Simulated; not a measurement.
# Neighbours in KCl, shell by shell

Sylvite (KCl) (space group Fm3̄m, No. 225), with a = 6.243 Å. Cell and atoms were relaxed with PBEsol.

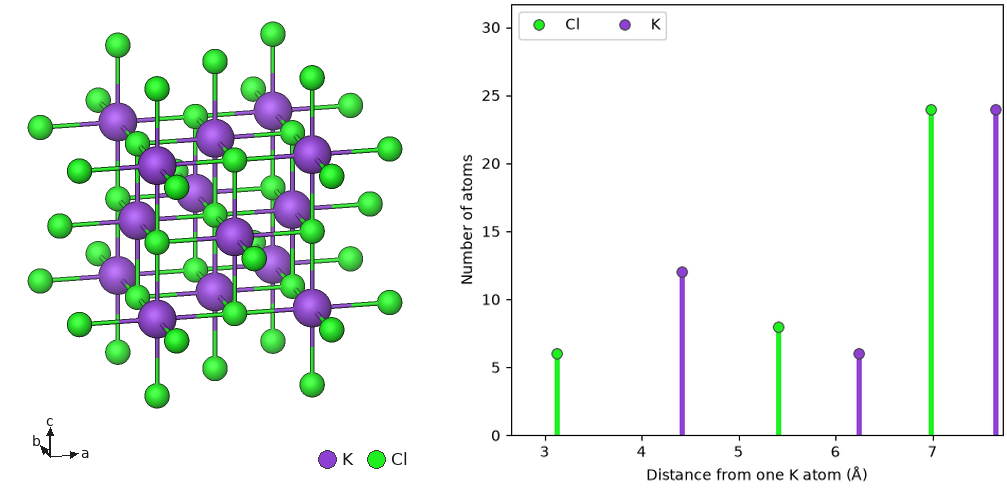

Counting outward from one K, the atoms come in shells: 6 Cl at 3.12 Å, 12 K at 4.41 Å, 8 Cl at 5.41 Å and 6 K at 6.24 Å. A pair distribution function has its peaks at these distances, each broadened by the atoms' motion. The nearest other K atoms lie 4.41 Å away, 1.41 times as far as the first shell.

| distance (Å) | element | atoms |
| --- | --- | --- |
| 3.121 | Cl | 6 |
| 4.414 | K | 12 |
| 5.406 | Cl | 8 |
| 6.243 | K | 6 |
| 6.980 | Cl | 24 |
| 7.646 | K | 24 |

The run (cell relaxation, PBEsol, KCl, 2 atoms, k-mesh 7×7×7, cutoff 420 eV) took 0.68 s on 4 threads of Intel Xeon 6975P-C (Granite Rapids), shared host.
